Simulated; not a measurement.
**Run report: P, single-point calculation**

System: P (4 atoms in the cell).
Method: DFT PBEsol, scalar-relativistic, plane waves, PAW, no spin polarisation.

The structure derives from a Materials Project entry. It belongs to a series of runs on one base structure; here: mode 10 (232.8 1/cm) frozen in, largest displacement -0.060 A. Figures and captions count atoms from 1; the log counts them from 0 in places.

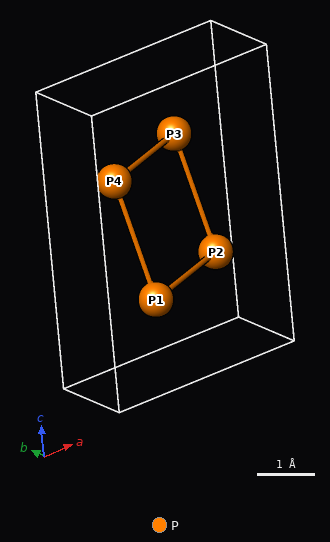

The input geometry (ball-and-stick view of the cell of the calculation, seen slightly off an axis; atoms are numbered from 1 in the order of the input). An atom can appear more than once, as a periodic image.

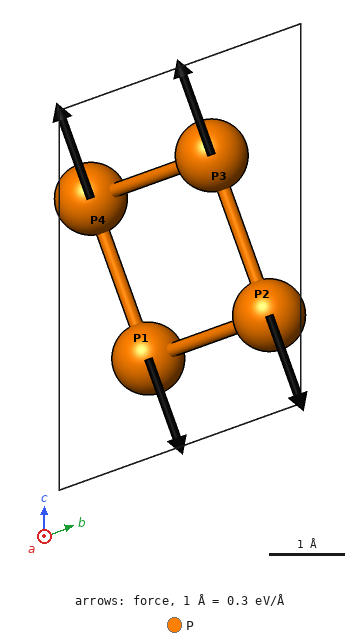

Forces on the atoms as black arrows (ball-and-stick view of the cell of the calculation, along the a axis; atoms are numbered from 1 in the order of the input). The largest act on all 4 P atoms (0.41 eV/Å). The geometry is not a stationary point of this energy.

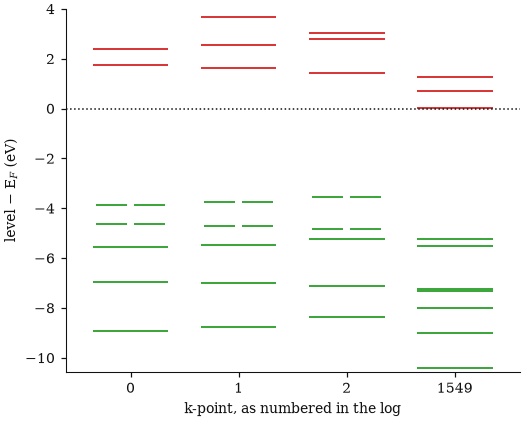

Kohn–Sham levels near the Fermi level (dotted) at the few k-points that the log prints; levels within 0.02 eV of each other stand side by side. The system is metallic on the full mesh.

The input that produced these results follows, with the program's output.

### The input
```yaml
crystal:
  lattice:
    - [-2.4347371633, 2.4346254889, -0.0052449062]
    - [-2.4347371633, -2.4346254889, -0.0052449062]
    - [-2.4446393703, 0.0, 4.7877026466]
  atoms:
    - { symbol: P, position: [0.3687469979, 0.3687469979, 0.262518365] }
    - { symbol: P, position: [0.8687469979, 0.8687469979, 0.262518365] }
    - { symbol: P, position: [0.6312530021, 0.6312530021, 0.737481635] }
    - { symbol: P, position: [0.1312530021, 0.1312530021, 0.737481635] }
basis:
  ecutwfc: 420
kpoints:
  mp_grid: { grid: [18, 18, 18] }
hamiltonian:
  xc: pbesol
scf:
  occupations: { method: gaussian, width: 0.15 }
output:
  forces: true
  stress: true
  eigenvalues: true
```

Run as:
```bash
dft run input.yaml --threads 2 --pin off --max-ram 5120MiB --backend cpu --events-out ev --progress --plain --runs-dir out
```

### Output
```
Engine: dft, x86_64-unknown-linux-gnu
Pseudopotentials: kind: paw
Pseudopotential: P, paw, valence charge 5, recommended cutoff 420 eV (normal), P.paw
Functional definition: PBEsol
  exchange = pbesol_x
  correlation = pbesol_c
Crystal: 4 atoms, lattice volume = 56.822 Å³
Basis set: ecut = 420 eV, 1105 PW (Γ), exchange–correlation on 48×48×72 points (8 copies of the dense FFT grid, shifted against one another)
Bands: 14, of which v1, the nominal top of the filled ones, is band 10 counted from 1 (9 counted from 0)
Symmetry: 8 space group operations
Space group: P2/m (ITA 10), of the structure as read, at distance tolerance 3.8e-5 Å
k-points: 1550 of 5832
Non-local potential: P, projectors of the file, l = 0: 2, l = 1: 2, l = 2: 2
PAW form: soft (Blöchl's): semilocal exchange-correlation on the pseudo side does not see the compensation charge
PAW frozen core: P, regenerated for the run's functional, and the local potential with it (the file was generated under x = pbe(κ = 0.804, μ = 0.2195149727645171), c = pbe(β = 0.06672455060314922))
PAW one-centre angular grid: P, 110 points (default); XC on 64 Gauss nodes
Initial density: superposition of atomic densities (neutral atoms: chi_scale 0, normalization atom), corrected by the library's trained network
Initial wavefunctions: pseudopotential atomic-orbital guess
Functional: x = pbesol(κ = 0.804, μ = 0.12345679012345678), c = pbesol(β = 0.046)
SCF iter   1: F=—  HF=-2960.190437 eV  |F-HF|=—  |Δ(HF+E_count)|=         —  Δρ=2.22e-3  dr2=4.81e-3  ethr=1.77e-3  ⟨swp⟩=5.7  Hψ=136835  notcnv=0
preconditioner: auto → Kerker (q_TF=auto, 2.293 Å⁻¹)  [metal: Δε(μ)=0.011 eV  Ē_g=9.592 eV  σ=0.150 eV  W_gap=0.04  n_scr=10 (ndim 8)  ℏωp=22.0 eV  f_vac=0.000  D(μ)=1.26/eV (n_scr^D=10)]
SCF iter   2: F=—  HF=-2960.189797 eV  |F-HF|=—  |Δ(HF+E_count)|=   6.40e-4  Δρ=1.27e-3  dr2=1.62e-3  ethr=2.41e-5  ⟨swp⟩=1.9  Hψ=41503  notcnv=0
SCF iter   3: F=—  HF=-2960.189513 eV  |F-HF|=—  |Δ(HF+E_count)|=   2.84e-4  Δρ=1.66e-4  dr2=1.35e-5  ethr=8.10e-6  ⟨swp⟩=2.0  Hψ=32432  notcnv=0
SCF iter   4: F=—  HF=-2960.189517 eV  |F-HF|=—  |Δ(HF+E_count)|=   3.69e-6  Δρ=4.95e-5  dr2=3.10e-6  ethr=6.73e-8  ⟨swp⟩=2.0  Hψ=32936  notcnv=0
SCF iter   5: F=—  HF=-2960.189516 eV  |F-HF|=—  |Δ(HF+E_count)|=   3.85e-7  Δρ=1.36e-5  dr2=2.77e-7  ethr=1.55e-8  ⟨swp⟩=2.4  Hψ=32646  notcnv=0
SCF iter   6: F=-2960.189516 eV  HF=-2960.189516 eV  |F-HF|=4.41e-9  |Δ(HF+E_count)|=   4.97e-8  Δρ=2.00e-6  dr2=6.05e-9  ethr=5.00e-10  ⟨swp⟩=6.7  Hψ=114374  notcnv=0
SCF 1 converged in 6 iterations: F = -2960.189516 eV  dr2 = 6.05e-9
  greatest PAW one-centre occupation: 0.797 electrons in one spin orbital (limit 2), on the P atom at site 3 (counted from 0), in its partial waves of l = 0
SCF converged after 6 iterations
Free energy (F): -2960.189516 eV
Harris-Foulkes:  -2960.189516 eV  (|F-HF|=4.41e-9)
Internal energy: -2960.175330 eV  (E = F + TS)
E sigma→0 (E₀):  -2960.182423 eV
Entropy (-TS):   -0.014186 eV (-3.546 meV/atom)
Fermi energy:    11.362656 eV
--- Per-component energies (eV) ---
  E_band       = 89.607922
  E_kinetic    = 289.053102
  E_local      = -101.863763  (includes V_loc(G=0)·N_el)
  E_nonlocal   = 134.110050
  E_hartree    = 23.607231
  E_xc         = -248.364978
  E_vxc        = -248.664513  (∫ρ·V_xc dr)
  E_paw        = -2216.050760  (= ΣΔE_a)
  E_vpaw       = -30.241231  (= ΣTr[D̂ρ^β])
  E_aug_tail   = 0.000013  (compensation charges beyond the density's cutoff)
  E_ewald      = -840.850608
  E_core_change = 0.184384  (= ΣΔE_core)
  E_smearing   = -0.014186  (= −TS)
  E_closure    = 0.000000  (closes the sum)
  Σ components = -2960.189516   (vs F -2960.189516, Δ=0.00e0)
--- Forces (eV/Å), atoms counted from 1 ---
  atom   1  P      0.00102852    -0.00000000    -0.41195632
  atom   2  P      0.00102852    -0.00000000    -0.41195632
  atom   3  P     -0.00102852    -0.00000000     0.41195632
  atom   4  P     -0.00102852    -0.00000000     0.41195632
  max |Σ_I F_I| component: 1.11e-16 eV/Å
--- Stress (GPa, compression-positive) ---
       -0.707700       0.000000      -0.018842
        0.000000      -0.695813      -0.000000
       -0.018842      -0.000000       5.532702
  P = ⅓ Tr σ = 1.3764 GPa (13.764 kbar)
--- Band table (eV; the first three rows and the last of 1550) ---
  k-point 0: bands = ["-5.4964", "-0.7141", "2.4290", "4.4189", "5.7983", "6.7343", "6.7352", "7.5076", "7.5086", "13.1016", "13.7708", "15.4007", "16.1891", "16.1911"]
  k-point 1: bands = ["-5.4789", "-0.8304", "2.5803", "4.3631", "5.8882", "6.6644", "6.6653", "7.5987", "7.5996", "12.9996", "13.8989", "15.0532", "16.2030", "16.2050"]
  k-point 2: bands = ["-5.4267", "-1.1272", "2.9821", "4.2291", "6.1244", "6.5143", "6.5152", "7.8109", "7.8119", "12.8034", "14.1721", "14.3862", "15.4048", "16.2444"]
  k-point 1549: bands = ["-1.1504", "-0.1478", "0.9725", "2.3722", "3.3626", "4.0534", "4.1180", "5.8633", "6.1438", "11.3695", "12.0852", "12.6123", "17.1430", "17.7248"]
```

### Results in brief

- outcome: converged
- space group (tolerance 0.01 Å): P4/mmm (123)
- electrons treated: 20
- free energy: −2960.1895 eV
- Fermi energy: 11.363 eV
- gap on the k-point mesh: none (metallic)
- pressure: 1.38 GPa
- largest force (length of the vector): 0.412 eV/Å
- hardware: 2 threads of Intel Xeon (Sapphire Rapids), 32 GiB of memory available, shared host
- wall time: 21 s (CPU time 41 s)
- peak memory: 1.2 GiB
